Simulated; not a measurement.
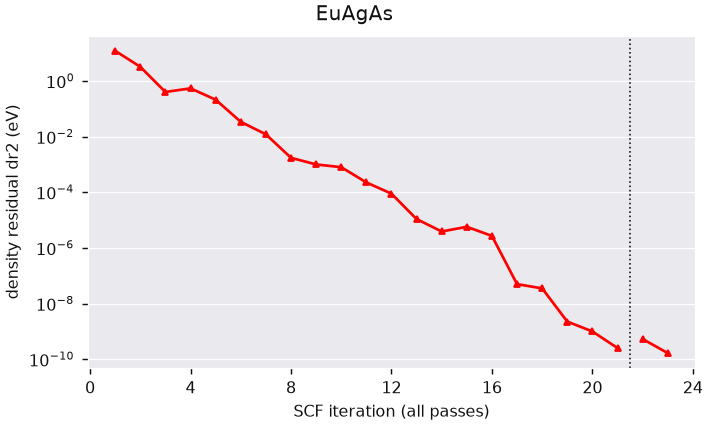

The plot shows the SCF iterations of a calculation: density residual dr2. The dotted line parts a first SCF on fewer bands from the closing SCF on all bands, which starts from the first one's density.

EuAgAs (6 atoms in the cell), run with an electronic-structure code.

```
crystal:
  lattice:
    - [4.5463286856, 0.0, 0.0]
    - [-2.2731643428, 3.9372361357, 0.0]
    - [0.0, 0.0, 8.0160021735]
  atoms:
    - { symbol: Eu, position: [0.0, 0.0, 0.0], spin: 7.51, spin_axis: [0, 0, 1] }
    - { symbol: Eu, position: [0.0, 0.0, 0.5], spin: 7.51, spin_axis: [0, 0, 1] }
    - { symbol: Ag, position: [0.3333333333, 0.6666666667, 0.75] }
    - { symbol: Ag, position: [0.6666666667, 0.3333333333, 0.25] }
    - { symbol: As, position: [0.3333333333, 0.6666666667, 0.25] }
    - { symbol: As, position: [0.6666666667, 0.3333333333, 0.75] }
basis:
  ecutwfc: 420
kpoints:
  mp_grid: { grid: [9, 9, 4] }
hamiltonian:
  xc: r2scan
  pseudopotentials: { kind: paw_fr }
scf:
  occupations: { method: gaussian, width: 0.05 }
  lower_state_search: "off"
output:
  forces: true
  eigenvalues: true
  stress: true
magnetization:
  noncollinear: true
  spin_orbit: true
```

Command:
```bash
dft run input.yaml --threads 8 --pin off --max-ram 14336MiB --backend cpu --events-out ev --progress --plain --runs-dir out
```

Q: Did the calculation converge?

A: It did not finish: the time limit cut it off after 23 iterations in all. There are 2 passes, of 21 and 2 iterations. The program keeps the magnetisation out of the quasi-Newton mixer until iteration 7 and then restarts the mixer with it.

Q: What is the residual at the start and at the end?

A: It starts near 10 and ends near 2 × 10⁻¹⁰ eV.

The run behind this (6 atoms in its input) was stopped at its time limit after 47 s of wall time on 8 threads of AMD EPYC 9R45 (Zen 5), with a peak memory of 3.7 GiB. The host was shared, and the program was a development build.
